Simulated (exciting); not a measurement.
# Electron–core-hole interaction in the Rb L₃ spectrum of RbCl, part 3 of 3

How far do the exchange and direct terms reshape the Rb L₃ edge of RbCl?

exciting sodium; X-ray absorption, core-level Bethe-Salpeter equation, exchange and statically screened direct term, Tamm-Dancoff, all-electron LAPW+lo LDA.

So far. Step 6 (Exchange alone): Maxima (height): 5.1 eV (0.38), 9.4 eV (0.49), 15.3 eV (0.29), 17.8 eV (0.28) and 20.2 eV (0.31). The spectrum is that of the independent-particle run within 1 %. Step 7 (Direct term alone): Maxima (height): -0.5 eV (1.00), 6.0 eV (0.35), 13.2 eV (0.21) and 18.8 eV (0.17). The spectrum is that of the singlet run within 1 %.

**8. A changed run**

In this try the input is made faulty on purpose, to show what that does.

input.xml reads:

```
<input>
  <title>RbCl</title>
  <structure speciespath="." autormt="false" epslat="1.0e-5">
    <crystal>
      <basevect>7.0675757048 0.0000000000 0.0000000000</basevect>
      <basevect>0.0000000000 7.0675757048 0.0000000000</basevect>
      <basevect>0.0000000000 0.0000000000 7.0675757048</basevect>
    </crystal>
    <species speciesfile="Rb.xml" rmt="2.464">
      <atom coord="0.0000000000 0.0000000000 0.0000000000"/>
    </species>
    <species speciesfile="Cl.xml" rmt="2.300">
      <atom coord="0.5000000000 0.5000000000 0.5000000000"/>
    </species>
  </structure>
  <groundstate do="skip" xctype="LDA_PW" ngridk="4 4 4" rgkmax="7" gmaxvr="14" nempty="8" swidth="0.001" maxscl="100" epsengy="1e-5"/>
  <xs xstype="BSE" ngridk="4 4 4" ngridq="4 4 4" vkloff="0.097 0.273 0.493" rgkmax="7" nempty="6" gqmax="3" lmaxapwwf="5" lmaxemat="3" broad="0.02352" tevout="true">
    <energywindow intv="64.105 65.721" points="439"/>
    <screening screentype="full" nempty="48"/>
    <BSE xas="true" xasspecies="1" xasatom="1" xasedge="L3" bsetype="singlet" nstlxas="1 2"/>
    <qpointset>
      <qpoint>0 0 0</qpoint>
    </qpointset>
    <plan>
      <doonly task="writepmatxs"/>
      <doonly task="scrcoulint"/>
    </plan>
  </xs>
</input>
```

input.xml for the exchange start (cutoff and plan only) reads:

```
  gqmax="2"
  <plan>
    <doonly task="exccoulint"/>
  </plan>
```

input.xml for the last start (plan only) reads:

```
  <plan>
    <doonly task="bse"/>
  </plan>
```

Command:

```
> OMP_NUM_THREADS=1 mpirun -n 2 exciting
> OMP_NUM_THREADS=1 mpirun -n 2 exciting
> OMP_NUM_THREADS=2 exciting
```

Numbers of over 12 decimals in the logs are rounded to 6 here.

What it wrote:

```text
| EXCITING SODIUM started for task writepmatxs ( 320)                          =
Info(writepmatxs): Momentum matrix elements finished
| EXCITING SODIUM started for task scrcoulint ( 440)                           =
Info(scrcoulintlauncher): Setting up screened Coulomb interaction matrix W.
Info(scrcoulintlauncher): Using momentum transfer vectors from list :   1 to  1
Info(scrcoulintlauncher): Calculating screened Coulomb interaction matrix W
Info(scrcoulintlauncher): Momentum transfer list index: iqmt=  1
[...]
Info(setup_bse_block): Setting up RR part of hamiltonian
Info(setup_bse_block): Singlet spin state
Info(bse): Diagonalizing RR Hamiltonian (TDA)
Info(bse): Invoking Lapack routine ZHEEVR
       512 eigen solutions found in the interval:
         i1=       1 i2=     512
Info(bse): Writing excition energies and oscillator strengths to text file.
Info(makespectrum_dist): Making spectrum using formula for coupling with time reversed AR basis.
Info(makespectrum_dist): Using formalism for vanishing momentum transfer.
Info(writederived): Writing quantities derived from the macroscopic dielectric function.
Info(bselauncher): Spectrum finished for iqmt=  1
Info(bselauncher): All done for BSE type singlet
```

It took 3.1 min on 2 MPI ranks of Arm Neoverse V2, shared host.

The input has a fault: far too few conduction bands in the BSE. The spectrum differs from the singlet run by 91 % r.m.s. The highest maximum lies at -0.6 eV (0.13), against -0.5 eV (1.00). The first bright state moves from -1.66 to -0.98 eV. Transitions to the missing bands are absent and can't mix into the lines that are left.

| E (eV) | first run | this run |
| --- | --- | --- |
| -6.0 | 0.03 | 0.00 |
| -5.0 | 0.04 | 0.00 |
| -4.0 | 0.07 | 0.01 |
| -3.0 | 0.15 | 0.01 |
| -2.0 | 0.51 | 0.03 |
| -1.0 | 0.79 | 0.10 |
| 0.0 | 0.68 | 0.10 |
| 1.0 | 0.32 | 0.10 |
| 2.0 | 0.26 | 0.05 |
| 3.0 | 0.23 | 0.02 |
| 4.0 | 0.24 | 0.01 |
| 5.0 | 0.24 | 0.01 |
| 6.0 | 0.35 | 0.00 |
| 7.0 | 0.25 | 0.00 |
| 8.0 | 0.20 | 0.00 |
| 9.0 | 0.16 | 0.00 |
| 10.0 | 0.16 | 0.00 |
| 11.0 | 0.15 | 0.00 |
| 12.0 | 0.18 | 0.00 |
| 13.0 | 0.21 | 0.00 |
| 14.0 | 0.20 | 0.00 |
| 15.0 | 0.18 | 0.00 |
| 16.0 | 0.18 | 0.00 |
| 17.0 | 0.16 | 0.00 |
| 18.0 | 0.15 | 0.00 |
| 19.0 | 0.16 | 0.00 |
| 20.0 | 0.12 | 0.00 |

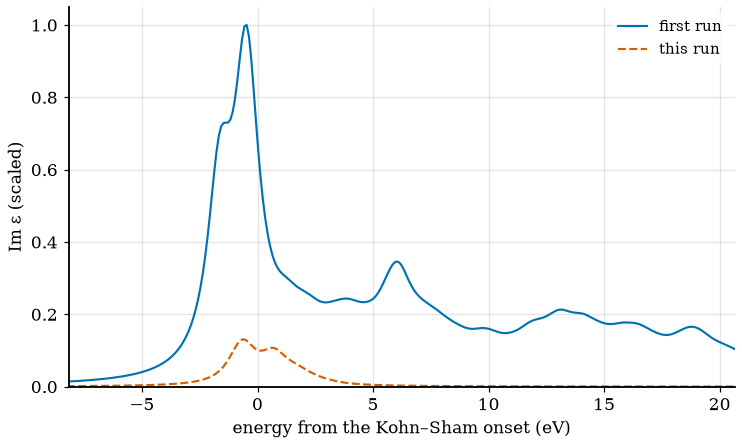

This run beside the first singlet run.

**9. The levels of theory side by side**

```
      level  curve passes 0.15 (eV)  highest maximum (eV)  its height
         IP                     1.4                   9.4        0.49
        RPA                     1.4                   9.4        0.49
direct only                    -3.0                  -0.5        1.00
    singlet                    -3.0                  -0.5        1.00
```

| E (eV) | IP | RPA | direct only | singlet |
| --- | --- | --- | --- | --- |
| -6.0 | 0.01 | 0.01 | 0.03 | 0.03 |
| -5.0 | 0.01 | 0.01 | 0.04 | 0.04 |
| -4.0 | 0.01 | 0.01 | 0.07 | 0.07 |
| -3.0 | 0.01 | 0.01 | 0.15 | 0.15 |
| -2.0 | 0.02 | 0.02 | 0.51 | 0.51 |
| -1.0 | 0.03 | 0.03 | 0.79 | 0.79 |
| 0.0 | 0.05 | 0.05 | 0.68 | 0.68 |
| 1.0 | 0.11 | 0.11 | 0.32 | 0.32 |
| 2.0 | 0.21 | 0.21 | 0.26 | 0.26 |
| 3.0 | 0.26 | 0.26 | 0.23 | 0.23 |
| 4.0 | 0.33 | 0.33 | 0.24 | 0.24 |
| 5.0 | 0.38 | 0.38 | 0.24 | 0.24 |
| 6.0 | 0.31 | 0.31 | 0.35 | 0.35 |
| 7.0 | 0.24 | 0.24 | 0.25 | 0.25 |
| 8.0 | 0.28 | 0.28 | 0.20 | 0.20 |
| 9.0 | 0.45 | 0.45 | 0.16 | 0.16 |
| 10.0 | 0.40 | 0.40 | 0.16 | 0.16 |
| 11.0 | 0.25 | 0.25 | 0.15 | 0.15 |
| 12.0 | 0.20 | 0.20 | 0.18 | 0.18 |
| 13.0 | 0.22 | 0.22 | 0.21 | 0.21 |
| 14.0 | 0.26 | 0.26 | 0.20 | 0.20 |
| 15.0 | 0.29 | 0.29 | 0.18 | 0.18 |
| 16.0 | 0.26 | 0.26 | 0.18 | 0.18 |
| 17.0 | 0.27 | 0.27 | 0.16 | 0.16 |
| 18.0 | 0.28 | 0.28 | 0.15 | 0.15 |
| 19.0 | 0.25 | 0.25 | 0.16 | 0.16 |
| 20.0 | 0.30 | 0.30 | 0.12 | 0.12 |

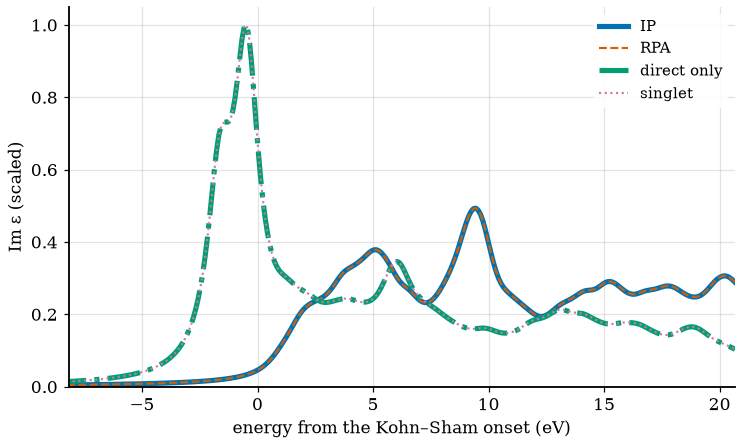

The spectrum at each level.

**10. What came out**

```
absorber and edge   : Rb L₃, atom 1
surroundings        : 8 Cl at 3.24 Å (cubic, site symmetry m-3m)
first bright state  : -1.66 eV from the Kohn–Sham onset, on this mesh
highest maximum     : -0.5 eV
cost of the BSE run : 20 min on 2 MPI ranks of Arm Neoverse V2, shared host; the last task ran on as many threads
```

In words: Is a core exciton bound? Yes on this mesh: the first bright state (over 5 % of the brightest) lies at -1.66 eV from the Kohn–Sham onset and at -2.23 eV from the lowest bare transition of its own mesh. Exchange alone changes the independent-particle spectrum by 0.1 % r.m.s. Leaving exchange out of the full kernel changes the spectrum by 0.2 % r.m.s. A mesh of 64 points doesn't converge binding energies, and fine structure above the first lines is partly noise of the mesh. The kernel cutoff is low for a compact core orbital, so the effect of exchange is a lower bound. The zero comes from the unshifted 4×4×4 ground-state mesh; it is exact only where the band minimum lies on that mesh. The conduction states carry no spin here, so the exchange coupling to the spinor core hole is only partly held. This core level is treated alone, with no coupling to its spin–orbit partner. The Kohn–Sham onset, 1756 eV, is no photon energy (tabulated edge of the element: 1804 eV): the scale needs a rigid shift. Bands and screening come from semilocal DFT, whose small gap overscreens. Vibrations and energy-dependent lifetimes are left out. The structure is a published determination, not relaxed.

[Banner, clock and machine lines of the logs are left out without a mark of their own.]

[Logs are printed without paths, hosts, clocks, repeated set-up lines and the standing remarks that a program may print on its own settings, such as how far it seeks lower states.]

[Hosts, paths, dates, database ids (printed as entryN), source tags and the programs' standing remarks are cut or masked in the printed files.]
